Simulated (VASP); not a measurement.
# Which band structure is which?

BaTiO₃ and BaHfO₃ in one structure type (Pm3̄m), both from an r²SCAN calculation by VASP. They differ in one element alone, Ti and Hf, which stand in one column of the periodic table. Each panel has its zero at its own valence-band top.

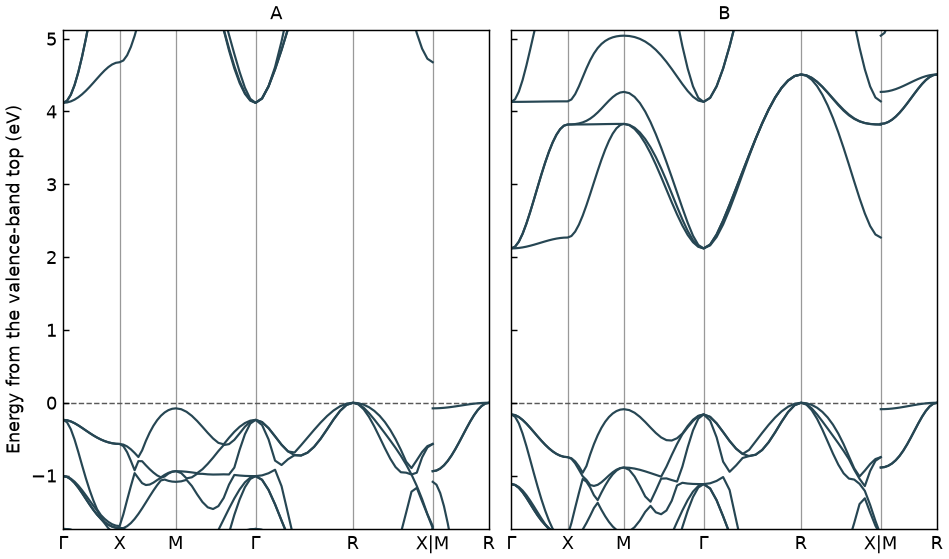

**Which panel shows which compound? The gap rises down the column in these runs.**

A is BaHfO₃ and B is BaTiO₃.

| compound | a (Å) | gap on the path (eV) | kind | valence top | conduction bottom |
| --- | --- | --- | --- | --- | --- |
| BaTiO₃ | 4.01 | 2.12 | indirect | R | Γ |
| BaHfO₃ | 4.17 | 4.12 | indirect | R | Γ |

Both gaps are indirect on this path. Spin–orbit coupling is left out, which matters most for the heaviest of them.

What the underlying runs cost (VASP, SCF and bands, r2SCAN, 5 atoms, k-mesh 5×5×5, cutoff 520 eV), on shared hosts:

| formula | hardware | wall time |
| --- | --- | --- |
| BaTiO3 | 4 MPI ranks of Intel Xeon 6975P-C (Granite Rapids) | 63 s |
| BaHfO3 | 4 MPI ranks of AMD EPYC 9R45 (Zen 5) | 74 s |
